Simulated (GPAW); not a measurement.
# Band structure of PdS₂

A single layer of PdS₂ with a rectangular cell, 1.1 Å from its lowest to its highest nuclei; a = 5.460 Å and b = 5.541 Å in the plane. The bands below were taken from an LDA calculation by GPAW (a plane-wave cutoff of 450 eV). Dots are the computed points. Zero is the top of the valence band.

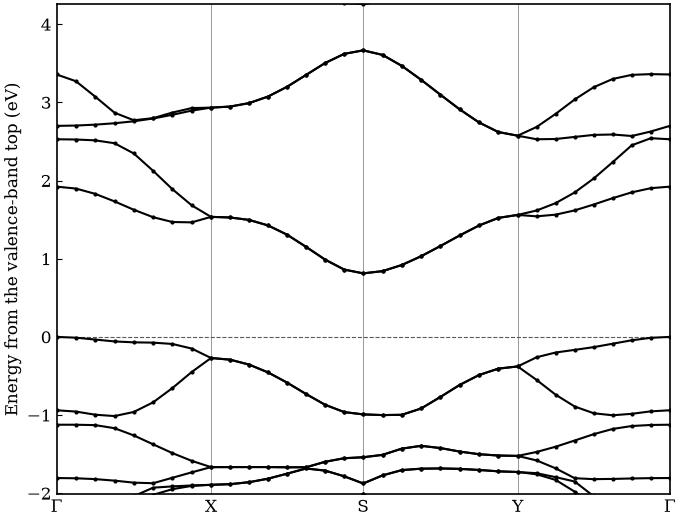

**Where on the path does the valence band peak?** At Γ.

**Where does the lowest empty state lie?** At S.

**Is the gap on this path direct, and how large is it?** Indirect, 0.81 eV; the smallest vertical gap is 1.56 eV.

LDA as a rule gives too small a gap, so the measured one is probably larger. Spin–orbit coupling isn't included.

Measured cost of this study's runs, whether or not they are used above (GPAW, LDA, PdS2, 6 atoms, cutoff 450 eV), all on 8 MPI ranks of Arm Neoverse V2, shared host:

| run | k-mesh | wall time |
| --- | --- | --- |
| SCF | 6×6×1 | 31 s |
| bands | – | 48 s |

Each time is that of one step. Some steps read the files of earlier runs, which need not all be listed here.
